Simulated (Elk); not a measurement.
**LaFeO3: moments or none**

Aim: find out whether LaFeO3 carries moments when they start parallel, and what they gain.

Method: PBE; all-electron APW+lo, Dirac cores, scalar-relativistic bands, in Elk 11.2.3 (patched build).

The database entry behind the starting cell is an old determination (1943), so it need not match the best structure at ambient conditions.

## (1) The structure

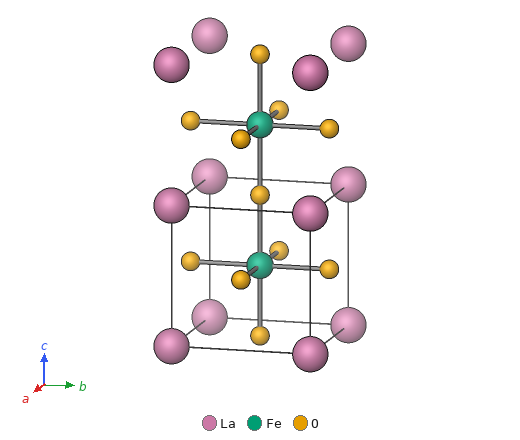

The starting structure, seen slightly off an axis (lanthanum pink, iron teal, oxygen orange). 1×1×2 cells are drawn. Some periodic images of atoms are drawn too.

Structure file:

```cif
data_structure
_symmetry_space_group_name_H-M 'Pm-3m'
_symmetry_Int_Tables_number 221
_cell_length_a 3.8900
_cell_length_b 3.8900
_cell_length_c 3.8900
_cell_angle_alpha 90.000
_cell_angle_beta 90.000
_cell_angle_gamma 90.000
_cell_volume 58.86
loop_
_atom_site_label
_atom_site_type_symbol
_atom_site_symmetry_multiplicity
_atom_site_Wyckoff_symbol
_atom_site_fract_x
_atom_site_fract_y
_atom_site_fract_z
_atom_site_occupancy
La1 La 1 a 0.00000 0.00000 0.00000 1
Fe1 Fe 1 b 0.50000 0.50000 0.50000 1
O1 O 3 c 0.50000 0.50000 0.00000 1
```

## (2) Start 1: ferro +

Parallel moments need no larger cell; this start tests for a ferromagnetic state only.

Moments are seeded by fields in the spheres (the last three columns under atoms), set against the wanted direction and reduced each loop.

Input file elk.in:

```
tasks
  0

xctype
  20

rgkmax
  7.0

nempty
  20

swidth
  0.005

reducebf
  0.6

epsengy
  1e-05

maxscl
  100

lmaxi
  3

spinpol
  .true.

sppath
  './'

avec
  7.35103462479 0.00000000000 0.00000000000
  0.00000000000 7.35103462479 0.00000000000
  0.00000000000 0.00000000000 7.35103462479

atoms
  3
  'La.in'
  1
  0.0000000000 0.0000000000 0.0000000000   0.000000 0.000000 0.000000
  'Fe.in'
  1
  0.5000000000 0.5000000000 0.5000000000   0.000000 0.000000 -0.600000
  'O.in'
  3
  0.5000000000 0.5000000000 0.0000000000   0.000000 0.000000 0.000000
  0.0000000000 0.5000000000 0.5000000000   0.000000 0.000000 0.000000
  0.5000000000 0.0000000000 0.5000000000   0.000000 0.000000 0.000000

ngridk
  6 6 6
```

Run with:

```
OMP_NUM_THREADS=2 elk
```

Numbers of over 12 decimals in the logs are rounded to 6 here.

The program printed:

```text
Warning(gndstate): core states of species 1 leak from the muffin-tin :   0.2147602862E-03

--- INFO.OUT ---
┌─────────────────────────┐
│ Elk code version 11.2.3 │
└─────────────────────────┘

All units are atomic (Hartree, Bohr, etc.)

┌─────────────────────────────────────────────────┐
│ Ground-state run starting from atomic densities │
└─────────────────────────────────────────────────┘

Lattice vectors :
   7.351034625       0.000000000       0.000000000
   0.000000000       7.351034625       0.000000000
   0.000000000       0.000000000       7.351034625

Reciprocal lattice vectors :
  0.8547348268       0.000000000       0.000000000
   0.000000000      0.8547348268       0.000000000
   0.000000000       0.000000000      0.8547348268

Unit cell volume      :    397.2330777
Brillouin zone volume :   0.6244450107

Muffin-tin inner radius fraction :   0.1000000000E-01

Nuclei treated as point charges

Species : 1 (La)
 parameters loaded from : La.in
 name : lanthanum
 nuclear charge    :   -57.00000000
 electronic charge :    57.00000000
 atomic mass :    253209.2366
 muffin-tin radius :    2.800000000
 number of radial points in muffin-tin :   1393
 inner part over the whole radius :   0.9924947902E-02
 number on inner part of muffin-tin    :    996
 approximate nuclear radius :   0.9226798129E-04
 number of mesh points to nuclear radius :    505
 atomic positions (lattice), magnetic fields (Cartesian) :
  1 :   0.00000000  0.00000000  0.00000000    0.00000000  0.00000000  0.00000000

Species : 2 (Fe)
 parameters loaded from : Fe.in
 name : iron
 nuclear charge    :   -26.00000000
 electronic charge :    26.00000000
 atomic mass :    101799.2075
 muffin-tin radius :    2.071724179
 number of radial points in muffin-tin :    993
 inner part over the whole radius :   0.9862943250E-02
 number on inner part of muffin-tin    :    697
 approximate nuclear radius :   0.7160107270E-04
 number of mesh points to nuclear radius :    335
 atomic positions (lattice), magnetic fields (Cartesian) :
  1 :   0.50000000  0.50000000  0.50000000    0.00000000  0.00000000 -0.60000000

Species : 3 (O)
 parameters loaded from : O.in
 name : oxygen
 nuclear charge    :   -8.000000000
 electronic charge :    8.000000000
 atomic mass :    29165.12205
 muffin-tin radius :    1.553793134
 number of radial points in muffin-tin :    593
 inner part over the whole radius :   0.9924950873E-02
 number on inner part of muffin-tin    :    406
 approximate nuclear radius :   0.5115538663E-04
 number of mesh points to nuclear radius :    175
 atomic positions (lattice), magnetic fields (Cartesian) :
  1 :   0.50000000  0.50000000  0.00000000    0.00000000  0.00000000  0.00000000
  2 :   0.00000000  0.50000000  0.50000000    0.00000000  0.00000000  0.00000000
  3 :   0.50000000  0.00000000  0.50000000    0.00000000  0.00000000  0.00000000

Total number of atoms per unit cell :    5
Total muffin-tin volume :    176.3387190
 ratio of muffin-tin to unit cell volume :   0.4439175106

Spin treatment :
 spin-polarised
 global magnetic field (Cartesian) :    0.000000000       0.000000000       0.000000000
 collinear magnetisation in z-direction

Number of Bravais lattice symmetries :   48
Number of crystal symmetries         :   48
Crystal has inversion symmetry
Real symmetric eigensolver will be used

k-point grid :      6     6     6
k-point offset :    0.000000000       0.000000000       0.000000000
k-point set is reduced with full crystal symmetry group
Total number of k-points :       20

Muffin-tin radius times maximum |G+k| :    7.000000000
 using average radius
Maximum |G+k| for APW functions       :    3.671417152
Maximum (1/2)|G+k|²                   :    6.739651954
Maximum |G| for potential and density :    12.00000000
Constant for pseudocharge density :    8
 order of it for each species :   15  15  15
 order of it for pair densities of each species (exact exchange by exxq0 0: 15) :   15  12   5
Radial integration step length :    1

G-vector grid sizes :     30    30    30
Number of G-vectors :    11633

Maximum angular momentum used for
 APW functions            :    8
 outer part of muffin-tin :    6
 inner part of muffin-tin :    3

Total nuclear charge    :   -107.0000000
Total core charge       :    62.00000000
Total valence charge    :    45.00000000
Total excess charge     :    0.000000000
Total electronic charge :    107.0000000

Effective Wigner radius, rₛ :   0.9605596500

Number of empty states         :    100
Total number of valence states :    246
Total number of core states    :     62

Third-order local-orbitals added for an l without core states : T
Total number of local-orbitals :     60

Exchange-correlation functional :     20     0     0
 Perdew-Burke-Ernzerhof, Phys. Rev. Lett. 77, 3865 (1996)
 gradient requirement :    1
 generalised gradient approximation (GGA)

Smearing type :    3
 Fermi-Dirac
Smearing width :   0.5000000000E-02
Effective electronic temperature (K) :    1578.875124

Mixing type :    3
 Broyden mixing, J. Phys. A: Math. Gen. 17, L317 (1984)

Kohn-Sham potential initialised from atomic data

┌──────────────────────────────┐
│ Self-consistent loop started │
└──────────────────────────────┘

┌─────────────────┐
│ Loop number : 1 │
└─────────────────┘

Energies :
 Fermi                       :     0.216417
 sum of occupied eigenvalues :     -6100.8054082679
 electron kinetic            :      10607.440646767
 core electron kinetic       :      10365.021526058
 Coulomb                     :     -20319.089245723
 Coulomb potential           :     -16329.226353383
 nuclear-nuclear             :     -1087.9614033814
 electron-nuclear            :     -22155.942182657
 Hartree                     :      2924.8143403153
 Madelung                    :     -12154.476069031
 xc potential                :     -378.85228766243
 xc effective B-field        :    -0.200662
 external B-field            :      0.000000
 exchange                    :     -280.90985183573
 correlation                 :     -5.152121
 electron entropic           :    -0.48086128822114E-02
 total energy                :     -9997.7153799548
 (external B-field energy excluded from total)

Density of states at Fermi energy :    55.76459434
 (states/Hartree/unit cell)

Estimated indirect band gap :   0.6166299787E-02
 from k-point 12 to k-point 7
Estimated direct band gap   :   0.1160223793E-01
 at k-point 12

Charges :
 core                        :    62.00000000
 valence                     :    45.00000000
 interstitial                :    6.919821802
 muffin-tins (core leakage)
  species : 1 (La)
   atom 1                    :    54.08986849     (  0.2267835787E-03)
  species : 2 (Fe)
[...]
species : 3 (O)
   atom 1                    :   0.5997326026E-01
   atom 2                    :   0.5997326026E-01
   atom 3                    :   0.5997326026E-01
 total in muffin-tins        :    3.266502319
 total moment                :    3.419542902

┌─────────────────┐
│ Loop number : 2 │
└─────────────────┘

Energies :
 Fermi                       :     0.216267
 sum of occupied eigenvalues :     -6100.7355371126
 electron kinetic            :      10603.893927938
 core electron kinetic       :      10362.902316943
 Coulomb                     :     -20319.199466154
 Coulomb potential           :     -16329.009194984
 nuclear-nuclear             :     -1087.9614033814
 electron-nuclear            :     -22156.377618871
 Hartree                     :      2925.1395560979
 Madelung                    :     -12154.694868662
 xc potential                :     -375.47024173509
 xc effective B-field        :    -0.200024
 external B-field            :      0.000000
 exchange                    :     -280.90530688717
 correlation                 :     -5.152811
 electron entropic           :    -0.48040716226520E-02
 total energy                :     -10001.368460533
 (external B-field energy excluded from total)

Density of states at Fermi energy :    55.72167381
 (states/Hartree/unit cell)

Estimated indirect band gap :   0.6162474434E-02
 from k-point 12 to k-point 7
Estimated direct band gap   :   0.1138320543E-01
 at k-point 12

Charges :
 core                        :    62.00000000
 valence                     :    45.00000000
 interstitial                :    6.932768361
 muffin-tins (core leakage)
  species : 1 (La)
   atom 1                    :    54.09686139     (  0.2264981207E-03)
  species : 2 (Fe)
   atom 1                    :    23.68261575     ( -0.2173606024E-06)
  species : 3 (O)
   atom 1                    :    7.429251499     ( -0.7784925726E-07)
   atom 2                    :    7.429251499     ( -0.7784925726E-07)
   atom 3                    :    7.429251499     ( -0.7784925726E-07)
 total in muffin-tins        :    100.0672316
 total calculated charge     :    106.9992793
 total charge                :    107.0000000
 error                       :   0.7206708732E-03

Moments :
 interstitial                :   0.1516516089
 muffin-tins
  species : 1 (La)
   atom 1                    :   0.4891527423E-02
  species : 2 (Fe)
   atom 1                    :    3.077046297
  species : 3 (O)
   atom 1                    :   0.6056869848E-01
   atom 2                    :   0.6056869848E-01
   atom 3                    :   0.6056869848E-01
 total in muffin-tins        :    3.263643920
 total moment                :    3.415295529

RMS change in Kohn-Sham potential (target) :    2.702551822     (  0.1000000000E-05)
Absolute change in total energy (target)   :    3.653080578     (  0.1000000000E-04)

[... loops 3 to 22 left out ...]

┌──────────────────┐
│ Loop number : 23 │
└──────────────────┘

Energies :
 Fermi                       :     0.383603
 sum of occupied eigenvalues :     -6084.8152654102
 electron kinetic            :      10609.249299723
 core electron kinetic       :      10364.355749285
 Coulomb                     :     -20319.892371181
 Coulomb potential           :     -16321.744996542
 nuclear-nuclear             :     -1087.9614033814
 electron-nuclear            :     -22164.767331386
 Hartree                     :      2932.8363635873
 Madelung                    :     -12159.019872910
 xc potential                :     -372.15547763208
 xc effective B-field        :    -0.164091
 external B-field            :      0.000000
 exchange                    :     -280.60020005609
 correlation                 :     -5.176242
 electron entropic           :    -0.50031507243854E-02
 total energy                :     -9996.4245164811
 (external B-field energy excluded from total)

Density of states at Fermi energy :    57.58865902
 (states/Hartree/unit cell)

Estimated indirect band gap :   0.7962266306E-02
 from k-point 4 to k-point 6
Estimated direct band gap   :   0.1491809019E-01
 at k-point 12

Charges :
 core                        :    62.00000000
 valence                     :    45.00000000
 interstitial                :    7.355124246
 muffin-tins (core leakage)
  species : 1 (La)
   atom 1                    :    54.41203650     (  0.2147603418E-03)
  species : 2 (Fe)
   atom 1                    :    24.22262344     ( -0.2173616664E-06)
  species : 3 (O)
   atom 1                    :    7.003405270     ( -0.7331272656E-07)
   atom 2                    :    7.003405270     ( -0.7331272656E-07)
   atom 3                    :    7.003405270     ( -0.7331272656E-07)
 total in muffin-tins        :    99.64487575
 total calculated charge     :    106.9995157
 total charge                :    107.0000000
 error                       :   0.4842533920E-03

Moments :
 interstitial                :   0.1082992646
 muffin-tins
  species : 1 (La)
   atom 1                    :   0.6446930997E-02
  species : 2 (Fe)
   atom 1                    :    2.793336948
  species : 3 (O)
   atom 1                    :   0.8177957018E-01
   atom 2                    :   0.8177957018E-01
   atom 3                    :   0.8177957018E-01
 total in muffin-tins        :    3.045122590
 total moment                :    3.153421855

RMS change in Kohn-Sham potential (target) :   0.2050307152E-06 (  0.1000000000E-05)
Absolute change in total energy (target)   :   0.7381016985E-05 (  0.1000000000E-04)

Convergence targets achieved

┌──────────────────┐
│ Loop number : 24 │
└──────────────────┘

Energies :
 Fermi                       :     0.383603
 sum of occupied eigenvalues :     -6084.8152676084
 electron kinetic            :      10609.249296757
 core electron kinetic       :      10364.355748071
 Coulomb                     :     -20319.892369799
 Coulomb potential           :     -16321.744994498
 nuclear-nuclear             :     -1087.9614033814
 electron-nuclear            :     -22164.767330894
 Hartree                     :      2932.8363644764
 Madelung                    :     -12159.019872550
 xc potential                :     -372.15547791648
 xc effective B-field        :    -0.164092
 external B-field            :      0.000000
 exchange                    :     -280.60020040200
 correlation                 :     -5.176242
 electron entropic           :    -0.50031365840181E-02
 total energy                :     -9996.4245183715
 (external B-field energy excluded from total)

Density of states at Fermi energy :    57.58847662
 (states/Hartree/unit cell)

Estimated indirect band gap :   0.7962295384E-02
 from k-point 4 to k-point 6
Estimated direct band gap   :   0.1491808726E-01
 at k-point 12

Charges :
 core                        :    62.00000000
 valence                     :    45.00000000
 interstitial                :    7.355124257
 muffin-tins (core leakage)
  species : 1 (La)
   atom 1                    :    54.41203630     (  0.2147602862E-03)
  species : 2 (Fe)
   atom 1                    :    24.22262334     ( -0.2173615119E-06)
  species : 3 (O)
   atom 1                    :    7.003405367     ( -0.7331300367E-07)
   atom 2                    :    7.003405367     ( -0.7331300367E-07)
   atom 3                    :    7.003405367     ( -0.7331300367E-07)
 total in muffin-tins        :    99.64487574
 total calculated charge     :    106.9995157
 total charge                :    107.0000000
 error                       :   0.4842532201E-03

Moments :
 interstitial                :   0.1082995231
 muffin-tins
  species : 1 (La)
   atom 1                    :   0.6446886687E-02
  species : 2 (Fe)
   atom 1                    :    2.793342051
  species : 3 (O)
   atom 1                    :   0.8177961670E-01
   atom 2                    :   0.8177961670E-01
   atom 3                    :   0.8177961670E-01
 total in muffin-tins        :    3.045127788
 total moment                :    3.153427311

┌──────────────────────────────┐
│ Self-consistent loop stopped │
└──────────────────────────────┘

Warning : core states of species 1 leak from the muffin-tin :   0.2147602862E-03

Wrote STATE.OUT
```

Wall time 6.4 min (2 threads of Arm Neoverse V2, shared host); peak memory 0.34 GiB.

Spin moment in the muffin-tin sphere by atom:

| atom | spin moment in the muffin-tin sphere (μB) |
| --- | --- |
| La1 | 0.01 |
| Fe2 | 2.79 |
| O3 | 0.08 |
| O4 | 0.08 |
| O5 | 0.08 |

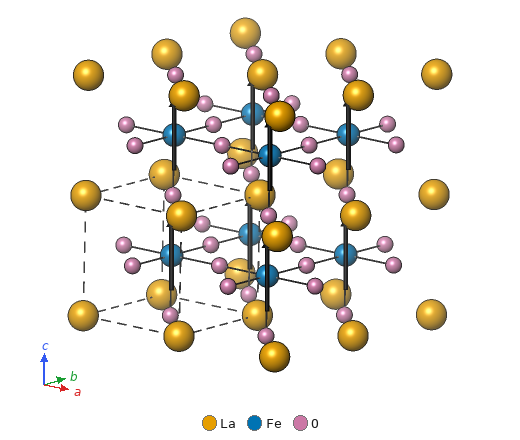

Spin moment in the muffin-tin sphere as arrows, the longest 2.79 μB. Up and down stand for the sign. Arrows give size and sign along the axis of quantisation, drawn up and down the page. 2×2×2 cells are drawn. Some periodic images of atoms are drawn too.

Read from the output:

```yaml
density_of_states_at_the_fermi_level: 2.116 states/eV/cell
moment_between_the_spheres: 0.1083 μB
magnetization: 3.153 μB
final_state: ferromagnetic
```

After 24 cycles the largest moment stands at 2.79 μB.

[end of part 1 of 2]

[Logs and program files are shortened in this print: banners, set-up blocks, solver, clock and traceback lines can be left out without a mark of their own.]

[Logs are printed without paths, hosts, clocks, repeated set-up lines and the standing remarks that a program may print on its own settings, such as how far it seeks lower states.]

[Hosts, paths, dates, database ids (printed as entryN), source tags and the programs' standing remarks are cut or masked in the printed files.]

[Where a cell is said to come from a database of computed structures, the database is the Materials Project.]
